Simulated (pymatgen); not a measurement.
# Which substance is it?

The powder pattern below belongs to one of these crystals of the face-centred cubic type: Pb (a = 4.95 Å), Ni (a = 3.52 Å), Pd (a = 3.89 Å) or Ag (a = 4.09 Å). It was simulated for X-rays of 0.6887 Å. Which one?

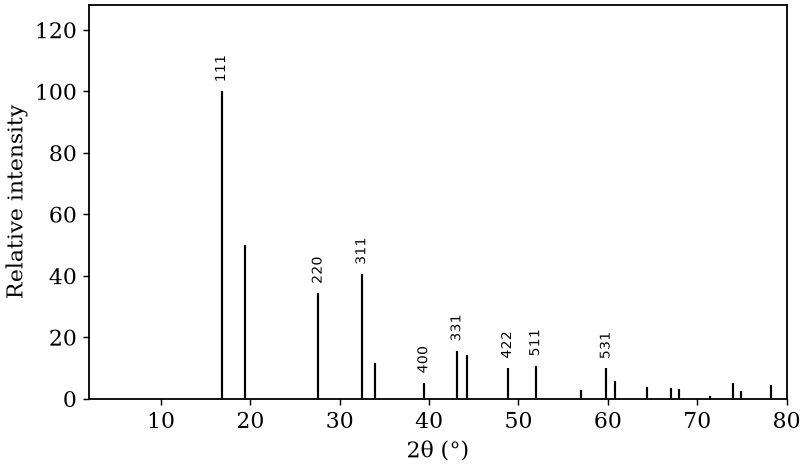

**Answer.** (311) stands at 2θ = 32.47°, so d = 0.6887 / (2 sin 16.235°) = 1.232 Å and a = d√11 = 4.09 Å. That is Ag.

Measured cost: 2.6 s on 1 thread of Arm Neoverse N1, shared host (pymatgen, X-ray powder pattern, Ag).
